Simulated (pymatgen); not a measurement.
# Site occupancy in a powder pattern: Ti for Hf in HfPbO₃

HfPbO₃ (space group Pm3̄m, No. 221), with a = 4.155 Å (computed by DFT). Kinematic patterns for neutrons of 1.5402 Å, with 50 % of the Hf atoms replaced at random by Ti. Each pattern is scaled to its strongest line.

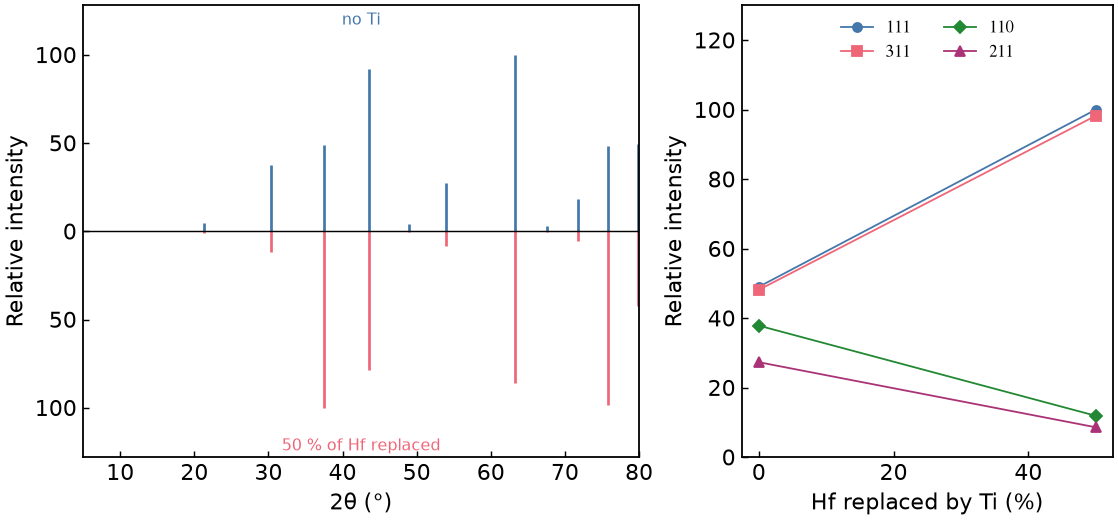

(111) at 37.45° changes most, from 49 % of the strongest line to 100 %. The cell was kept fixed, so the lines stay where they are; in a real solid solution the lattice constants would change too and shift them.

What the underlying runs cost (pymatgen, neutron powder pattern, HfPbO3): 2 runs, 1.5 s each, on 1 thread of Arm Neoverse V1, shared host.
